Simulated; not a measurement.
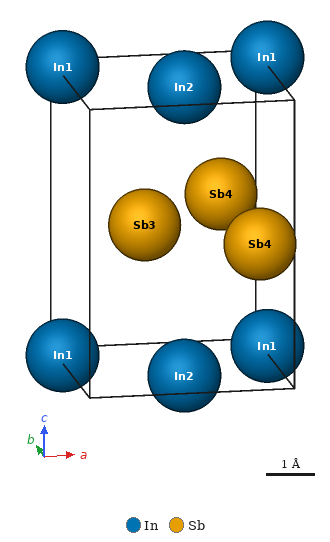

Figure 1. The input geometry (spheres-only view of the cell of the calculation, seen slightly off an axis; atoms are numbered from 1 in the order of the input).

## Single-point calculation of InSb

- system: InSb (Pm, 4 atoms in the cell)
- method: DFT PBE, scalar-relativistic, plane waves, PAW, PAW set soft_1, no spin polarisation

The structure derives from a Materials Project entry. Figures and captions count atoms from 1; the log counts them from 0 in places.

Input
```yaml
crystal:
  lattice:
    - [-3.0908962141, 0.0, -3.0908537235]
    - [3.0908962141, 0.0, -3.0908537235]
    - [0.0, -6.2337439265, 0.0]
  atoms:
    - { symbol: In, position: [1.0286257013, 0.8471914353, 0.0] }
    - { symbol: In, position: [0.5283686607, 0.3474484759, 0.0] }
    - { symbol: Sb, position: [0.3651264994, 0.509056364, 0.5] }
    - { symbol: Sb, position: [0.8382087402, 1.0359741232, 0.5] }
basis:
  ecutwfc: 420
kpoints:
  mp_grid: { grid: [10, 10, 8] }
hamiltonian:
  xc: pbe
  pseudopotentials: { kind: paw, paw: { folder: soft_1 } }
scf:
  occupations: { method: gaussian, width: 0.15 }
output:
  forces: true
  stress: true
  eigenvalues: true
  write_density: true
  write_potential: true
  elf: true
  volumetric_format: npy
```

Command:
```bash
dft run input.yaml --threads 4 --pin off --max-ram 8192MiB --backend cpu --events-out ev --progress --plain --runs-dir out
```

Log
```
Engine: dft, x86_64-unknown-linux-gnu
Pseudopotentials: kind: paw
Pseudopotential: In, paw, valence charge 13, recommended cutoff 420 eV (normal), [file]
Pseudopotential: Sb, paw, valence charge 15, recommended cutoff 420 eV (normal), [file]
Functional definition: PBE
  parameter kappa = 0.804
  parameter beta = 0.06672455060314922
  exchange = pbe_x(kappa = kappa, mu = beta*pi^2/3)
  correlation = pbe_c(beta = beta)
Crystal: 4 atoms, lattice volume = 119.108 Å³
Basis set: ecut = 420 eV, 2357 PW (Γ), exchange–correlation on 60×60×90 points (8 copies of the dense FFT grid, shifted against one another)
Bands: 34, of which v1, the nominal top of the filled ones, is band 28 counted from 1 (27 counted from 0)
Symmetry: 2 space group operations
Space group: Pm (ITA 6), of the structure as read, at distance tolerance 4.9e-5 Å
k-points: 260 of 800 (time reversal used)
Non-local potential: In, projectors of the file, l = 0: 2, l = 1: 2, l = 2: 2, l = 3: 1
Non-local potential: Sb, projectors of the file, l = 0: 2, l = 1: 2, l = 2: 2, l = 3: 1
PAW form: soft (Blöchl's): semilocal exchange-correlation on the pseudo side does not see the compensation charge
PAW one-centre angular grid: In, 590 points (default); XC on 64 Gauss nodes
PAW one-centre angular grid: Sb, 590 points (default); XC on 64 Gauss nodes
Initial density: superposition of atomic densities (chi_scale 0.1, normalization cell, long waves kept (reshape's long-wave potential 0.06 eV rms))
Initial wavefunctions: pseudopotential atomic-orbital guess
Functional: x = pbe(κ = 0.804, μ = 0.2195149727645171), c = pbe(β = 0.06672455060314922)
SCF iter   1: F=—  HF=-24165.241265 eV  |F-HF|=—  |Δ(HF+E_count)|=         —  Δρ=2.13e-2  dr2=2.60e0  ethr=3.10e-3  ⟨swp⟩=6.6  Hψ=36561  notcnv=0
preconditioner: auto → Kerker (q_TF=auto, 2.406 Å⁻¹)  [metal: Δε(μ)=0.022 eV  Ē_g=13.169 eV  σ=0.150 eV  W_gap=0.08  n_scr=28 (ndim 8)  ℏωp=20.4 eV  f_vac=0.000  D(μ)=2.16/eV (n_scr^D=14)]
SCF iter   2: F=—  HF=-24164.923141 eV  |F-HF|=—  |Δ(HF+E_count)|=   3.18e-1  Δρ=1.29e-2  dr2=1.05e0  ethr=3.10e-3  ⟨swp⟩=2.0  Hψ=11835  notcnv=0  defer=251
SCF iter   3: F=—  HF=-24164.716309 eV  |F-HF|=—  |Δ(HF+E_count)|=   2.07e-1  Δρ=2.55e-3  dr2=3.39e-2  ethr=1.87e-3  ⟨swp⟩=2.6  Hψ=12161  notcnv=0  defer=288
SCF iter   4: F=—  HF=-24164.712453 eV  |F-HF|=—  |Δ(HF+E_count)|=   3.86e-3  Δρ=1.38e-3  dr2=4.90e-3  ethr=6.06e-5  ⟨swp⟩=2.0  Hψ=11576  notcnv=0  defer=247
SCF iter   5: F=—  HF=-24164.711929 eV  |F-HF|=—  |Δ(HF+E_count)|=   5.24e-4  Δρ=3.84e-4  dr2=2.36e-4  ethr=8.76e-6  ⟨swp⟩=2.1  Hψ=11001  notcnv=0  defer=247
SCF iter   6: F=—  HF=-24164.711952 eV  |F-HF|=—  |Δ(HF+E_count)|=   2.29e-5  Δρ=1.16e-4  dr2=1.89e-5  ethr=4.22e-7  ⟨swp⟩=2.0  Hψ=15542  notcnv=0  defer=247
SCF iter   7: F=—  HF=-24164.711968 eV  |F-HF|=—  |Δ(HF+E_count)|=   1.54e-5  Δρ=2.99e-5  dr2=1.47e-6  ethr=3.38e-8  ⟨swp⟩=2.0  Hψ=13335  notcnv=0  defer=247
SCF iter   8: F=-24164.711968 eV  HF=-24164.711968 eV  |F-HF|=7.27e-9  |Δ(HF+E_count)|=   5.77e-7  Δρ=7.76e-6  dr2=9.56e-8  ethr=1.79e-10  ⟨swp⟩=12.3  Hψ=73639  notcnv=0
SCF 1 converged in 8 iterations: F = -24164.711968 eV  dr2 = 9.56e-8
  greatest PAW one-centre occupation: 0.996 electrons in one spin orbital (limit 2), on the Sb atom at site 3 (counted from 0), in its partial waves of l = 2
```

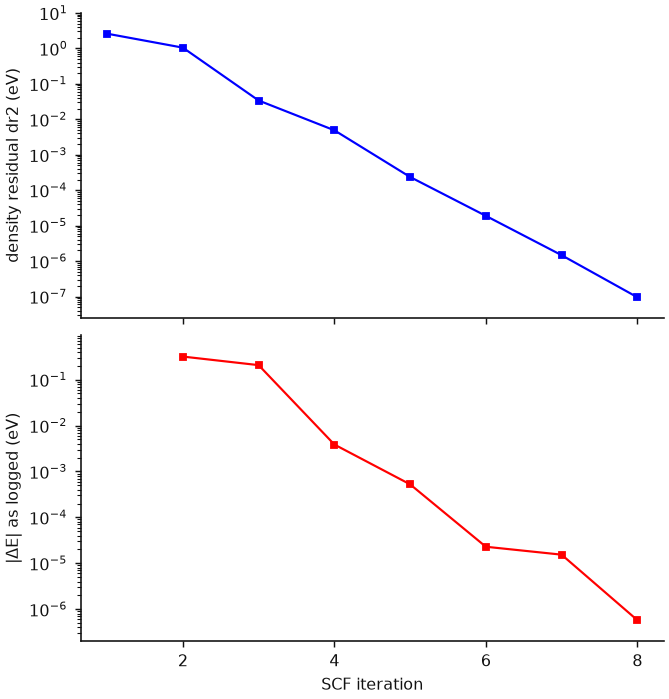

Figure 2. Convergence of the self-consistent field: density residual dr2 and size of the energy change against the SCF iteration. The residual falls at every step.

```
SCF converged after 8 iterations
Free energy (F): -24164.711968 eV
Harris-Foulkes:  -24164.711968 eV  (|F-HF|=7.27e-9)
Internal energy: -24164.691724 eV  (E = F + TS)
E sigma→0 (E₀):  -24164.701846 eV
Entropy (-TS):   -0.020244 eV (-5.061 meV/atom)
Fermi energy:    9.356574 eV
--- Per-component energies (eV) ---
  E_band       = -418.653274
  E_kinetic    = 756.023785
  E_local      = -5366.194707  (includes V_loc(G=0)·N_el)
  E_nonlocal   = 1431.941406
  E_hartree    = 2189.295927
  E_xc         = -483.964901
  E_vxc        = -360.280587  (∫ρ·V_xc dr)
  E_paw        = -17499.706705  (= ΣΔE_a)
  E_vpaw       = -1258.741765  (= ΣTr[D̂ρ^β])
  E_aug_tail   = 0.000552  (compensation charges beyond the density's cutoff)
  E_ewald      = -5192.087080
  E_smearing   = -0.020244  (= −TS)
  E_closure    = -0.000000  (closes the sum)
  Σ components = -24164.711968   (vs F -24164.711968, Δ=0.00e0)
--- Forces (eV/Å), atoms counted from 1 ---
  atom   1  In     0.04336235     0.00000000     0.00058128
  atom   2  In     0.04746175     0.00000000     0.00040366
  atom   3  Sb    -0.13686738     0.00000000    -0.00046562
  atom   4  Sb     0.04601138     0.00000000    -0.00051956
  max |Σ_I F_I| component: 3.19e-5 eV/Å
--- Stress (GPa, compression-positive) ---
        1.625714       0.000000       0.001276
        0.000000      -1.468579       0.000000
        0.001276       0.000000      -0.691339
  P = ⅓ Tr σ = -0.1781 GPa (-1.781 kbar)
--- Band table (eV; the first three rows and the last of 260) ---
  k-point 0: bands = ["-19.8130", "-19.7280", "-19.6731", "-19.6608", "-19.6484", "-19.6190", "-19.6046", "-19.6042", "-19.5748", "-19.5431", "-5.5457", "-5.3458", "-5.3309", "-5.2184", "-5.1904", "-5.0193", "-5.0017", "-4.9992", "-4.9073", "-4.7188", "-2.1899", "2.5155", "3.3129", "4.9285", "6.2676", "6.7132", "9.7378", "9.9813", "10.1977", "10.2149", "12.6309", "13.2688", "13.6008", "13.8087"]
  k-point 1: bands = ["-19.8130", "-19.7280", "-19.6731", "-19.6608", "-19.6484", "-19.6190", "-19.6046", "-19.6042", "-19.5748", "-19.5431", "-5.5457", "-5.3458", "-5.3291", "-5.2185", "-5.1905", "-5.0194", "-5.0018", "-4.9986", "-4.9073", "-4.7187", "-2.1724", "2.2755", "3.3268", "5.3296", "6.2925", "6.7214", "9.3302", "9.7480", "9.9862", "11.0419", "12.5375", "13.3289", "13.6072", "13.7551"]
  k-point 2: bands = ["-19.8130", "-19.7280", "-19.6730", "-19.6609", "-19.6484", "-19.6190", "-19.6046", "-19.6042", "-19.5748", "-19.5431", "-5.5457", "-5.3457", "-5.3248", "-5.2190", "-5.1907", "-5.0195", "-5.0019", "-4.9970", "-4.9073", "-4.7188", "-2.1283", "1.8423", "3.3613", "6.2055", "6.4003", "6.7414", "8.7364", "9.6368", "9.7730", "12.0138", "12.0278", "12.3318", "13.6383", "13.7523"]
  k-point 259: bands = ["-19.7460", "-19.7198", "-19.6745", "-19.6664", "-19.6617", "-19.6551", "-19.6007", "-19.5990", "-19.5731", "-19.5678", "-5.3910", "-5.3685", "-5.2603", "-5.2286", "-5.0835", "-5.0788", "-5.0000", "-4.9822", "-4.9437", "-4.9314", "0.3933", "0.6790", "4.4841", "4.5996", "4.6622", "5.0604", "6.3342", "7.0227", "10.8110", "10.9620", "12.3054", "12.6613", "15.1201", "15.3118"]
```

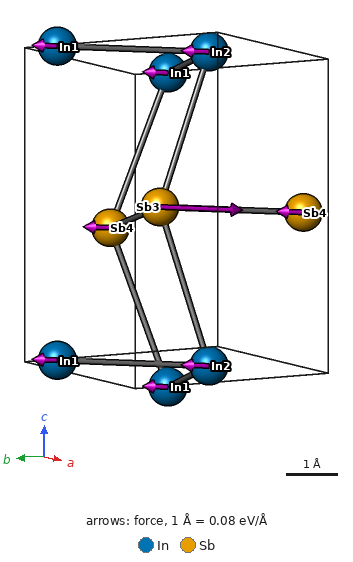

Figure 3. Forces on the atoms as pink arrows (ball-and-stick view of the cell of the calculation, seen at an oblique angle; atoms are numbered from 1 in the order of the input). The largest act on Sb3 (0.14 eV/Å); In2 (0.05 eV/Å); Sb4 (0.05 eV/Å); In1 (0.04 eV/Å). The geometry is not a stationary point of this energy.

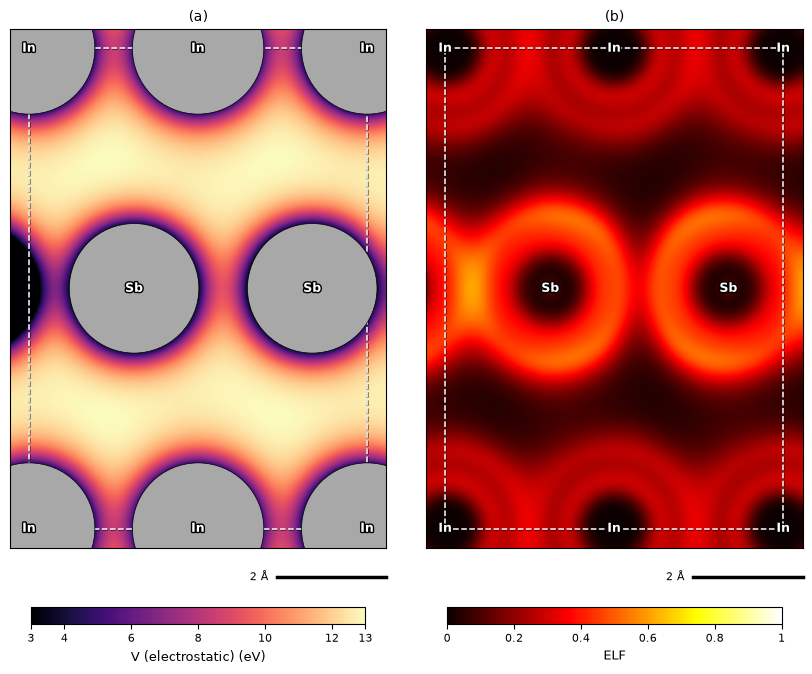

Figure 4. (a) electrostatic potential (local pseudopotential plus Hartree) felt by an electron; (b) ELF on the (110) plane of the conventional cell. Grey discs, where drawn, cover atomic cores. Atoms in the plane: In and Sb. In–In (3.09 Å): the ELF is about 0.35 at the midpoint (metallic bonding. Outside the cores the potential energy rises away from the atoms and is highest about 2.3 Å from the nearest atoms; outside the discs it spans about 10 eV, and its zero is arbitrary. Core electrons are frozen (PAW), so the fields are smoothed inside the atomic spheres.

Key numbers

```csv
quantity,value
outcome,converged
space group (tolerance 0.01 Å),Pm (6)
electrons treated,56
free energy,−24164.7120 eV
Fermi energy,9.357 eV
gap on the k-point mesh,none (metallic)
pressure,−0.18 GPa
largest force (length of the vector),0.137 eV/Å
hardware,"4 threads of Intel Xeon (Granite Rapids), 32 GiB of memory available, shared host"
wall time,14 s (CPU time 56 s)
peak memory,0.98 GiB
```
